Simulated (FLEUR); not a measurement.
# E(M) of GaFe3

How stiff is the moment of GaFe3, and are there other minima?

Method: PBE; all-electron FLAPW, Dirac cores, scalar-relativistic bands, in FLEUR MaX-R8.1.

**1. The starting structure**

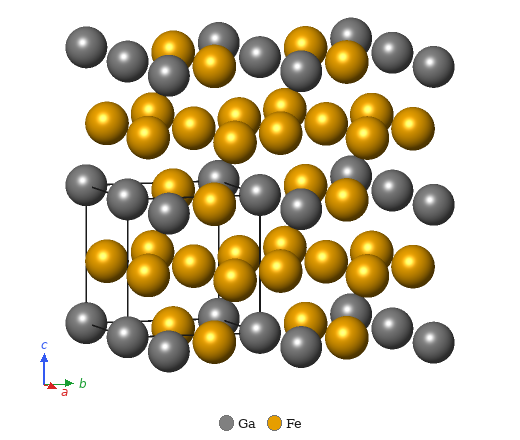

The cell as given, slightly off an axis (gallium grey, iron orange). 2×2×2 cells are drawn. Some periodic images of atoms are drawn too.

**2. The free run**

The free run tells which range of moments is worth scanning.

inpgen writes inp.xml from crystal.txt; cutoffs, mixing, functional, smearing and local orbitals are then set in the file. The k list default-1 (kpts.xml, not shown) is a Γ-centred 10×10×10 mesh; where the ranks do not divide the number of points, some are split in two of half the weight.

The input, inp.xml:

```
<?xml version="1.0" encoding="UTF-8" standalone="no"?>
<fleurInput fleurInputVersion="0.39">
   <comment>
      GaFe3
   </comment>
   <calculationSetup>
      <cutoffs Kmax="3.6" Gmax="10.8" GmaxXC="10.8" numbands="0"/>
      <scfLoop itmax="120" minDistance="0.00002" maxIterBroyd="15" imix="Anderson" alpha="0.05" precondParam="0.0" spinf="2.0" sdNocoIR="T"/>
      <coreElectrons ctail="T" frcor="F" kcrel="0" coretail_lmax="0"/>
      <xcFunctional name="pbe" relativisticCorrections="F"/>
      <magnetism jspins="2"/>
      <soc l_soc="F" theta="0.0" phi="0.0" spav="F"/>
      <expertModes spex="0" secvar="F"/>
      <geometryOptimization l_f="F" forcealpha="1.0" forcemix="BFGS" epsdisp="0.00001" epsforce="0.00001"/>
      <ldaU l_linMix="F" mixParam="0.05" spinf="1.0"/>
   </calculationSetup>
   <cell>
      <bzIntegration valenceElectrons="61.0" mode="hist" fermiSmearingEnergy="0.00183747">
         <kPointListSelection listName="default-1"/>
         <xi:include xmlns:xi="http://www.w3.org/2001/XInclude" href="kpts.xml"> </xi:include>
      </bzIntegration>
      <xi:include xmlns:xi="http://www.w3.org/2001/XInclude" href="sym.xml"> </xi:include>
      <bulkLattice scale="1.0">
         <bravaisMatrix>
            <row-1>    6.9938763871446001     0.0000000000000000     0.0000000000000000</row-1>
            <row-2>    0.0000000000000000     6.9938763871446001     0.0000000000000000</row-2>
            <row-3>    0.0000000000000000     0.0000000000000000     6.9938763871446001</row-3>
         </bravaisMatrix>
      </bulkLattice>
   </cell>
   <atomSpecies>
      <species name="Gallium (Ga)" element="Ga" atomicNumber="31">
         <mtSphere radius="2.41" gridPoints="797" logIncrement="0.016"/>
         <atomicCutoffs lmax="10" lnonsphr="8"/>
         <electronConfig flipSpins="F">
            <coreConfig>(1s1/2) (2s1/2) (2p1/2) (2p3/2) (3s1/2) (3p1/2) (3p3/2)</coreConfig>
            <valenceConfig>(4s1/2) (3d3/2) (3d5/2) (4p1/2) (4p3/2)</valenceConfig>
            <stateOccupation state="(4p1/2)" spinUp="0.166667" spinDown="0.166667"/>
            <stateOccupation state="(4p3/2)" spinUp="0.333333" spinDown="0.333333"/>
         </electronConfig>
         <energyParameters s="4" p="4" d="3" f="4"/>
      </species>
      <species name="Iron (Fe) 2.800" element="Fe" atomicNumber="26">
         <mtSphere radius="2.41" gridPoints="797" logIncrement="0.015"/>
         <atomicCutoffs lmax="10" lnonsphr="8"/>
         <electronConfig flipSpins="F">
            <coreConfig>(1s1/2) (2s1/2) (2p1/2) (2p3/2)</coreConfig>
            <valenceConfig>(3s1/2) (3p1/2) (3p3/2) (4s1/2) (3d3/2) (3d5/2)</valenceConfig>
            <stateOccupation state="(3d3/2)" spinUp="1.4" spinDown="1.0"/>
            <stateOccupation state="(3d5/2)" spinUp="3.0" spinDown="0.6"/>
         </electronConfig>
         <energyParameters s="4" p="4" d="3" f="4"/>
         <lo type="SCLO" l="0" n="3" eDeriv="0"/>
         <lo type="SCLO" l="1" n="3" eDeriv="0"/>
      </species>
   </atomSpecies>
   <atomGroups>
      <atomGroup species="Gallium (Ga)">
         <relPos label="                   1">.0000000000 .0000000000 .0000000000</relPos>
         <force calculate="T" relaxXYZ="TTT"/>
      </atomGroup>
      <atomGroup species="Iron (Fe) 2.800">
         <relPos label="                   2">.0000000000 1.000/2.000 1.000/2.000</relPos>
         <relPos label="                   3">1.000/2.000 .0000000000 1.000/2.000</relPos>
         <relPos label="                   4">1.000/2.000 1.000/2.000 .0000000000</relPos>
         <force calculate="T" relaxXYZ="TTT"/>
      </atomGroup>
   </atomGroups>
   <output dos="F" band="F" slice="F">
      <bandDOS minEnergy="-.5*Htr" maxEnergy="0.5*Htr" sigma="0.015" storeEVData="T"/>
      <plotting iplot="0" polar="F">
         <plot TwoD="T" vec1="  1.0  0.0  0.0" vec2="  0.0  1.0  0.0" vec3="  0.0  0.0  1.0" zero="  0.0  0.0  0.0" file="plot"/>
      </plotting>
      <moessbauerParams electricFieldGradient="F" isomerShift="F" coreHyperfine="F" valenceHyperfine="F"/>
   </output>
</fleurInput>
```

The input, crystal.txt:

```
GaFe3
&input film=F cartesian=F /
3.70100000000  0.00000000000  0.00000000000
0.00000000000  3.70100000000  0.00000000000
0.00000000000  0.00000000000  3.70100000000
1.8897261246
1.0 1.0 1.0

4
31 0.00000000000  0.00000000000  0.00000000000
26 0.00000000000  0.50000000000  0.50000000000 : 2.800
26 0.50000000000  0.00000000000  0.50000000000 : 2.800
26 0.50000000000  0.50000000000  0.00000000000 : 2.800

&kpt div1=10 div2=10 div3=10 gamma=T /
```

Launch:

```bash
> OMP_NUM_THREADS=1 inpgen -f crystal.txt > inpgen.log  # inp.xml is then edited as shown
> OMP_NUM_THREADS=1 mpirun -n 4 fleur_MPI > fleur.log
```

The log of the run:

```text
Welcome to FLEUR        (www.flapw.de)
      MaX-Release 8.1          (www.max-centre.eu)

 ========== k-point set info ==========
 Selected k-point list: default-1
 k-point list type: mesh
 10 x 10 x 10
 Number of k points: 56

 ------------Calculation Setup---------------------------
 Number of MPI-tasks      :            4
 Number of PE/node        :            4
 Number of OMP-threads    :            1
 k-points in parallel     :            4
 pe's per k-point         :            1
 No of k-point loops      :           14
 Eigenvalue solver        :       lapack
 Number of basis functions:          308
 Approximate size of matrices (H+S) per k-point:         0.001 GB
 --------------------------------------------------------
 Iteration:     1   Distance:      11.05656132 me/bohr^3
 Iteration:     2   Distance:      10.56654802 me/bohr^3
 Iteration:     3   Distance:       7.10274557 me/bohr^3
 Iteration:     4   Distance:       4.17799027 me/bohr^3
 Iteration:     5   Distance:       4.44936228 me/bohr^3
 Iteration:     6   Distance:       1.14277528 me/bohr^3
 Iteration:     7   Distance:       0.54032594 me/bohr^3
 Iteration:     8   Distance:       0.27248923 me/bohr^3
 Iteration:     9   Distance:       0.12048873 me/bohr^3
 Iteration:    10   Distance:       0.05782893 me/bohr^3
 Iteration:    11   Distance:       0.02064325 me/bohr^3
 Iteration:    12   Distance:       0.02076298 me/bohr^3
 Iteration:    13   Distance:       0.00447580 me/bohr^3
 Iteration:    14   Distance:       0.00379627 me/bohr^3
 Iteration:    15   Distance:       0.00060172 me/bohr^3
 Iteration:    16   Distance:       0.00058251 me/bohr^3
 Iteration:    17   Distance:       0.00045660 me/bohr^3
 Iteration:    18   Distance:       0.00030504 me/bohr^3
 Iteration:    19   Distance:       0.00008969 me/bohr^3
 Iteration:    20   Distance:       0.00002545 me/bohr^3
 Iteration:    21   Distance:       0.00002132 me/bohr^3
 Iteration:    22   Distance:       0.00000545 me/bohr^3

 ********************************************************************
 Run finished successfully
 Stop message:
   all done
 ********************************************************************

--- out.xml (last complete iteration) ---
<iteration numberForCurrentRun="   22" overallNumber="   22">
         <energyParameters units="Htr">
            <atomicEP atomType="1" spin="1" branch="4s" branchLowest="-4.94" branchHighest="0.95" value="0.0851281816"/>
            <atomicEP atomType="1" spin="1" branch="4p" branchLowest="-3.13" branchHighest="1.55" value="0.2779178068"/>
            <atomicEP atomType="1" spin="1" branch="3d" branchLowest="-9.99" branchHighest="-0.18" value="-0.1987799177"/>
            <atomicEP atomType="1" spin="1" branch="4f" branchLowest="-9.99" branchHighest="3.26" value="0.6289049731"/>
            <atomicEP atomType="2" spin="1" branch="4s" branchLowest="-2.90" branchHighest="1.59" value="0.1973556821"/>
            <atomicEP atomType="2" spin="1" branch="4p" branchLowest="-1.65" branchHighest="2.13" value="0.3322889243"/>
            <atomicEP atomType="2" spin="1" branch="3d" branchLowest="-9.99" branchHighest="0.36" value="0.2495792512"/>
            <atomicEP atomType="2" spin="1" branch="4f" branchLowest="-9.99" branchHighest="3.24" value="0.6471137589"/>
            <loAtomicEP atomType="2" spin="1" branch="3s" branchLowest="-29.54" branchHighest="-2.90" value="-2.9091056633"/>
            <loAtomicEP atomType="2" spin="1" branch="3p" branchLowest="-25.08" branchHighest="-1.65" value="-1.6618526805"/>
            <atomicEP atomType="1" spin="2" branch="4s" branchLowest="-4.94" branchHighest="0.94" value="0.0658785643"/>
            <atomicEP atomType="1" spin="2" branch="4p" branchLowest="-3.13" branchHighest="1.54" value="0.2549242255"/>
            <atomicEP atomType="1" spin="2" branch="3d" branchLowest="-9.99" branchHighest="-0.18" value="-0.1999348723"/>
            <atomicEP atomType="1" spin="2" branch="4f" branchLowest="-9.99" branchHighest="3.25" value="0.6037850934"/>
            <atomicEP atomType="2" spin="2" branch="4s" branchLowest="-2.80" branchHighest="1.66" value="0.1967403362"/>
            <atomicEP atomType="2" spin="2" branch="4p" branchLowest="-1.55" branchHighest="2.20" value="0.3245846993"/>
            <atomicEP atomType="2" spin="2" branch="3d" branchLowest="-9.99" branchHighest="0.46" value="0.3229099894"/>
            <atomicEP atomType="2" spin="2" branch="4f" branchLowest="-9.99" branchHighest="3.30" value="0.6339752078"/>
            <loAtomicEP atomType="2" spin="2" branch="3s" branchLowest="-29.50" branchHighest="-2.80" value="-2.8061357369"/>
            <loAtomicEP atomType="2" spin="2" branch="3p" branchLowest="-25.05" branchHighest="-1.55" value="-1.5613735215"/>
         </energyParameters>
         <bandgap value="0.0072534176" units="eV"/>
         <sumValenceSingleParticleEnergies value="-41.8571701707" units="Htr"/>
         <FermiEnergy value="0.3331843103" units="Htr"/>
         <valenceDensity>
            <mtCharges spin="1">
               <mtCharge atomType="1" total="5.8854037" s="0.4511861" p="0.4131504" d="4.9976391" f="0.0177177"/>
               <mtCharge atomType="2" total="8.7859263" s="1.2110786" p="3.2121128" d="4.3447817" f="0.0137054"/>
            </mtCharges>
            <mtCharges spin="2">
               <mtCharge atomType="1" total="6.0294484" s="0.4639251" p="0.5643179" d="4.9840072" f="0.0139686"/>
               <mtCharge atomType="2" total="6.3416040" s="1.2077996" p="3.2270457" d="1.8919417" f="0.0120763"/>
            </mtCharges>
            <spinDependentCharge spin="1" total="34.0263156" interstitial="1.7831331" mtSpheres="32.2431825"/>
            <spinDependentCharge spin="2" total="26.9736844" interstitial="1.9194239" mtSpheres="25.0542605"/>
            <totalCharge value="61.0000000000"/>
         </valenceDensity>
         <coreStates atomType="     1" atomicNumber=" 31" spin="1" kinEnergy="    924.1727487584" eigValSum="   -555.1757740758" lostElectrons=" 0.000362">
            <state n="1" l="0" j="0.5" energy="-375.3369091747" weight="1.0000000000"/>
            <state n="2" l="0" j="0.5" energy="-45.8746345344" weight="1.0000000000"/>
            <state n="2" l="1" j="0.5" energy="-40.5508087714" weight="1.0000000000"/>
            <state n="2" l="1" j="1.5" energy="-39.5345890783" weight="2.0000000000"/>
            <state n="3" l="0" j="0.5" energy="-4.9430499808" weight="1.0000000000"/>
            <state n="3" l="1" j="0.5" energy="-3.2226248865" weight="1.0000000000"/>
            <state n="3" l="1" j="1.5" energy="-3.0892842857" weight="2.0000000000"/>
         </coreStates>
         <coreStates atomType="     1" atomicNumber=" 31" spin="2" kinEnergy="    924.1674752611" eigValSum="   -555.1760645776" lostElectrons=" 0.000369">
            <state n="1" l="0" j="0.5" energy="-375.3372971853" weight="1.0000000000"/>
            <state n="2" l="0" j="0.5" energy="-45.8744092123" weight="1.0000000000"/>
            <state n="2" l="1" j="0.5" energy="-40.5508590859" weight="1.0000000000"/>
            <state n="2" l="1" j="1.5" energy="-39.5346186278" weight="2.0000000000"/>
            <state n="3" l="0" j="0.5" energy="-4.9429738930" weight="1.0000000000"/>
            <state n="3" l="1" j="0.5" energy="-3.2226424023" weight="1.0000000000"/>
            <state n="3" l="1" j="1.5" energy="-3.0893227716" weight="2.0000000000"/>
         </coreStates>
         <coreStates atomType="     2" atomicNumber=" 26" spin="1" kinEnergy="    574.6410473668" eigValSum="   -361.3592797710" lostElectrons=" 0.000000">
            <state n="1" l="0" j="0.5" energy="-256.5601769664" weight="1.0000000000"/>
            <state n="2" l="0" j="0.5" energy="-29.5449006594" weight="1.0000000000"/>
            <state n="2" l="1" j="0.5" energy="-25.3902128004" weight="1.0000000000"/>
            <state n="2" l="1" j="1.5" energy="-24.9319946724" weight="2.0000000000"/>
         </coreStates>
         <coreStates atomType="     2" atomicNumber=" 26" spin="2" kinEnergy="    575.1065841279" eigValSum="   -361.2111971076" lostElectrons=" 0.000000">
            <state n="1" l="0" j="0.5" energy="-256.5604845109" weight="1.0000000000"/>
            <state n="2" l="0" j="0.5" energy="-29.4995099534" weight="1.0000000000"/>
            <state n="2" l="1" j="0.5" energy="-25.3565443655" weight="1.0000000000"/>
            <state n="2" l="1" j="1.5" energy="-24.8973291389" weight="2.0000000000"/>
         </coreStates>
         <allElectronCharges>
            <spinDependentCharge spin="1" total="58.0263156" interstitial="1.7834612" mtSpheres="56.2428544"/>
            <spinDependentCharge spin="2" total="50.9736844" interstitial="1.9197581" mtSpheres="49.0539263"/>
            <totalCharge value="108.9999999876"/>
         </allElectronCharges>
         <magneticMomentsInMTSpheres units="muBohr">
            <globalMagMoment atomType="1" vec="0.00000   0.00000  -0.14404"/>
            <localMagMoment atomType="1" vec="0.00000   0.00000  -0.14404"/>
            <globalMagMoment atomType="2" vec="0.00000   0.00000   2.44432"/>
            <localMagMoment atomType="2" vec="0.00000   0.00000   2.44432"/>
         </magneticMomentsInMTSpheres>
         <moessbauerParams unitsHFF="kG" unitsIS="e/bohr^3" unitsEFG="Htr/bohr^2">
         </moessbauerParams>
         <totalEnergy value="    -5762.5488421880" units="Htr">
            <sumOfEigenvalues value="    -3319.9204394597">
               <coreElectrons value="-3278.0632692890"/>
               <valenceElectrons value="-41.8571701707"/>
            </sumOfEigenvalues>
            <densityCoulombPotentialIntegral value="-8856.7731381824"/>
            <densityEffectivePotentialIntegral value="-9173.1218713086"/>
            <chargeDenXCDenIntegral value="-243.5777361024"/>
            <FockExchangeEnergyValence value="0.0000000000"/>
            <FockExchangeEnergyCore value="0.0000000000"/>
            <atomTypeDependentContributions atomType="1">
               <electronNucleiInteractionDifferentMTs value="2341.4404557556"/>
               <MadelungTerm value="-11.5862341675"/>
            </atomTypeDependentContributions>
            <atomTypeDependentContributions atomType="2">
               <electronNucleiInteractionDifferentMTs value="4563.9869021447"/>
               <MadelungTerm value="-26.7723767755"/>
            </atomTypeDependentContributions>
            <tkbTimesEntropy value="0.0004898880"/>
            <freeEnergy value="-5762.5493320760"/>
            <extrapolationTo0K value="-5762.5490871320"/>
         </totalEnergy>
         <densityConvergence units="me/bohr^3">
            <chargeDensity spin="1" distance="0.0000029405"/>
            <chargeDensity spin="2" distance="0.0000045578"/>
            <overallChargeDensity distance="0.0000054497"/>
            <spinDensity distance="0.0000053983"/>
         </densityConvergence>
      </iteration>
```

Elapsed: 62 s, on 4 MPI ranks of Intel Xeon Platinum 8559C (Emerald Rapids), shared host; peak memory 0.29 GiB.

Spin moment in the muffin-tin sphere by atom:

```
atom  spin moment in the muffin-tin sphere (μB)
 Ga1                                      -0.14
 Fe2                                       2.44
 Fe3                                       2.44
 Fe4                                       2.44
```

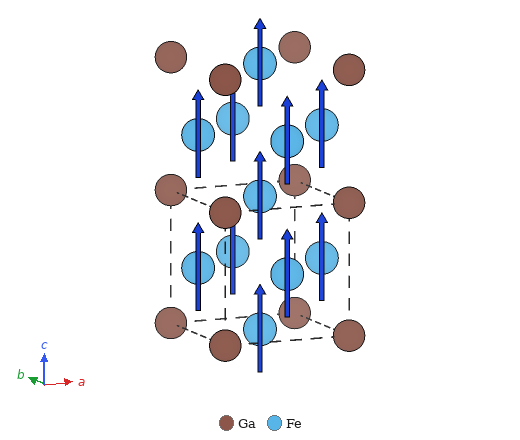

Spin moment in the muffin-tin sphere as arrows, the longest 2.44 μB. Up and down stand for the sign. Arrows give size and sign along the axis of quantisation, drawn up and down the page. 1×1×2 cells are drawn. Some periodic images of atoms are drawn too.

Read from the output:

| Item | Value |
| --- | --- |
| free energy | -156806.9556 eV |
| program's band gap on this mesh (in a metal only a level spacing) | 0.007253 eV |
| magnetization | 7.053 μB |
| final state | ferromagnetic, with opposed induced moments |

After 22 cycles the largest moment stands at 2.44 μB.

**3. No spin polarisation**

Changes to inp.xml since step 2:

```diff
@@ -10,3 +10,3 @@
       <xcFunctional name="pbe" relativisticCorrections="F"/>
-      <magnetism jspins="2"/>
+      <magnetism jspins="1"/>
       <soc l_soc="F" theta="0.0" phi="0.0" spav="F"/>
@@ -42,3 +42,3 @@
       </species>
-      <species name="Iron (Fe) 2.800" element="Fe" atomicNumber="26">
+      <species name="Iron (Fe)" element="Fe" atomicNumber="26">
          <mtSphere radius="2.41" gridPoints="797" logIncrement="0.015"/>
@@ -48,4 +48,4 @@
             <valenceConfig>(3s1/2) (3p1/2) (3p3/2) (4s1/2) (3d3/2) (3d5/2)</valenceConfig>
-            <stateOccupation state="(3d3/2)" spinUp="1.4" spinDown="1.0"/>
-            <stateOccupation state="(3d5/2)" spinUp="3.0" spinDown="0.6"/>
+            <stateOccupation state="(3d3/2)" spinUp="1.200000" spinDown="1.200000"/>
+            <stateOccupation state="(3d5/2)" spinUp="1.800000" spinDown="1.800000"/>
          </electronConfig>
@@ -61,3 +61,3 @@
       </atomGroup>
-      <atomGroup species="Iron (Fe) 2.800">
+      <atomGroup species="Iron (Fe)">
          <relPos label="                   2">.0000000000 1.000/2.000 1.000/2.000</relPos>
```

The input, crystal.txt:

```
GaFe3
&input film=F cartesian=F /
3.70100000000  0.00000000000  0.00000000000
0.00000000000  3.70100000000  0.00000000000
0.00000000000  0.00000000000  3.70100000000
1.8897261246
1.0 1.0 1.0

4
31 0.00000000000  0.00000000000  0.00000000000
26 0.00000000000  0.50000000000  0.50000000000
26 0.50000000000  0.00000000000  0.50000000000
26 0.50000000000  0.50000000000  0.00000000000

&kpt div1=10 div2=10 div3=10 gamma=T /
```

The log of the run:

```text
[banner, memory and clock lines left out]
Welcome to FLEUR        (www.flapw.de)
      MaX-Release 8.1          (www.max-centre.eu)

 ========== k-point set info ==========
 Selected k-point list: default-1
 k-point list type: mesh
 10 x 10 x 10
 Number of k points: 56

 [... set-up left out ...]
 Iteration:     1   Distance:       9.56522961 me/bohr^3
 Iteration:     2   Distance:       8.20418816 me/bohr^3
 Iteration:     3   Distance:       5.55368882 me/bohr^3
 Iteration:     4   Distance:       2.48627473 me/bohr^3
 Iteration:     5   Distance:       2.43093779 me/bohr^3
 Iteration:     6   Distance:       1.15743591 me/bohr^3
 Iteration:     7   Distance:       0.27267287 me/bohr^3
 Iteration:     8   Distance:       0.21161807 me/bohr^3
[... lines left out ...]
 Iteration:    14   Distance:       0.00013687 me/bohr^3
 Iteration:    15   Distance:       0.00023516 me/bohr^3
 Iteration:    16   Distance:       0.00020278 me/bohr^3
 Iteration:    17   Distance:       0.00006209 me/bohr^3
 Iteration:    18   Distance:       0.00003466 me/bohr^3
 Iteration:    19   Distance:       0.00000745 me/bohr^3

 ********************************************************************
 Run finished successfully
 Stop message:
   all done
 ********************************************************************

--- out.xml (last complete iteration) ---
<iteration numberForCurrentRun="   19" overallNumber="   19">
         [... left out ...]
         <bandgap value="0.0016711541" units="eV"/>
         <sumValenceSingleParticleEnergies value="-41.8641660636" units="Htr"/>
         <FermiEnergy value="0.3230382377" units="Htr"/>
         [... left out ...]
         <totalEnergy value="    -5762.4796573499" units="Htr">
            <sumOfEigenvalues value="    -3320.3110974044">
               <coreElectrons value="-3278.4469313408"/>
               <valenceElectrons value="-41.8641660636"/>
            </sumOfEigenvalues>
         [... left out ...]
            <freeEnergy value="-5762.4836361637"/>
            <extrapolationTo0K value="-5762.4816467568"/>
         </totalEnergy>
         <densityConvergence units="me/bohr^3">
            <chargeDensity spin="1" distance="0.0000074522"/>
         </densityConvergence>
      </iteration>
```

The job ended after 28 s (4 MPI ranks; peak memory 0.25 GiB).

This step gave:

```yaml
free_energy: -156805.1680 eV
program_s_band_gap_on_this_mesh_in_a_metal_only_a_level_spacing: 0.001671 eV
final_state: non-magnetic (no spin polarisation)
```

Its energy lies +1787.7 meV a cell from the free run's.

(Continued in part 2 of 2.)

[Logs and program files are shortened in this print: banners, set-up blocks, solver, clock and traceback lines can be left out without a mark of their own.]

[Logs are printed without paths, hosts, clocks, repeated set-up lines and the standing remarks that a program may print on its own settings, such as how far it seeks lower states.]

[Hosts, paths, dates, database ids (printed as entryN), source tags and the programs' standing remarks are cut or masked in the printed files.]

[Where a cell is said to come from a database of computed structures, the database is the Materials Project.]
